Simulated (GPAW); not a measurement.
# AlAs with and without local fields

AlAs in the cubic space group F4̄3m, with a = 5.661 Å. The run used LDA in GPAW, with local fields in the random-phase approximation (RPA), on a mesh of 11 × 11 × 11 k-points, with Lorentzian lines of 0.30 eV full width, widened afterwards by a Gaussian of 0.42 eV to dampen the ripples of the k-mesh.

An outer field makes the electrons answer unevenly within the cell, and that unevenness acts back on them. Leaving it out gives the dashed curve.

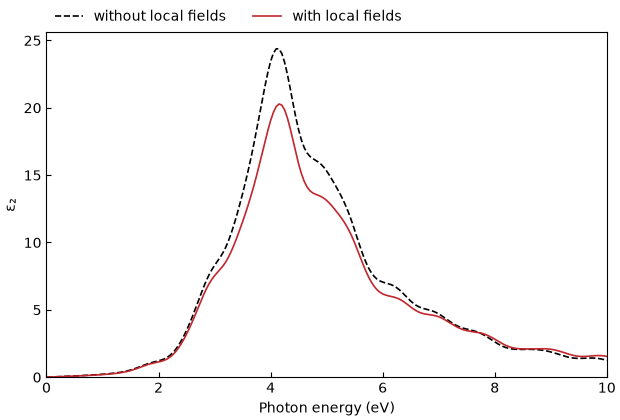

Local fields take the electrons' dielectric constant ε∞ from 10.30 to 9.23, a change of −10.4 %. Over the range shown they shrink the area under ε₂ by 11 %. The tallest peak of ε₂ stays near 4.2 eV while its height goes from 24.4 to 20.3.

Weak waves in the curves can still stem from the k-mesh. Excitons are missing, so measured absorption is stronger near its onset. The smallest gap of all, 1.39 eV on the mesh, is indirect; the weak absorption that sets in there needs phonons and is missing here. LDA as a rule gives too small gaps, so direct absorption probably starts at a higher energy in the real crystal.

Unless a measurement is named, the values are calculated.

Measured cost of this study's runs, whether or not they are used above (GPAW, LDA, AlAs, 2 atoms, cutoff 500 eV), all on 1 thread of Arm Neoverse V1, shared host:

| run | k-mesh | local-field cutoff | wall time |
| --- | --- | --- | --- |
| SCF | 7×7×7 | – | 4.6 s |
| states at fixed density | 11×11×11 | – | 45 s |
| dielectric function | 11×11×11 | 50 eV | 5.5 s |

Each time is that of one step. Some steps read the files of earlier runs, which need not all be listed here.
